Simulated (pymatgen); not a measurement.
# Neutron powder lines of LaFe₄P₁₂

LaFe₄P₁₂ is cubic, space group Im3̄ (No. 204). What is shown is a simulation from the crystal structure: neutrons of 2.0775 Å, from 0° to 90°, kinematic theory, the atoms at rest. Lines under 0.5 % of the strongest are left out. Each line is drawn as a peak 0.27° wide.

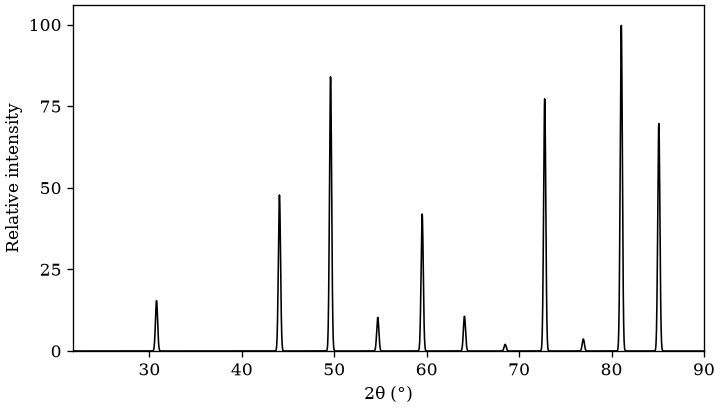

## Questions

1. What d belongs to the highest line, at 2θ = 81.05°?
2. Where would the line at 85.11° stand with neutrons of 1.54 Å?
3. The line at 85.11° is (413). How long is the edge of the cubic cell?
4. How many lines reach a fifth of the strongest?

## Answers

1. d = λ / (2 sin θ) = 2.0775 / (2 × sin 40.525°) = 1.599 Å; the planes are (422).
2. The spacing stays at 1.536 Å, so sin θ = 1.54 / (2 × 1.536) = 0.5013 and 2θ = 60.2°.
3. a = d√26 = 1.536 × 5.099 = 7.83 Å.
4. Six: at 44.1°, 49.6°, 59.5°, 72.8°, 81.0° and 85.1°.

Run time: 2.2 s on 1 thread of Arm Neoverse N1, shared host (pymatgen, neutron powder pattern, LaFe4P12).
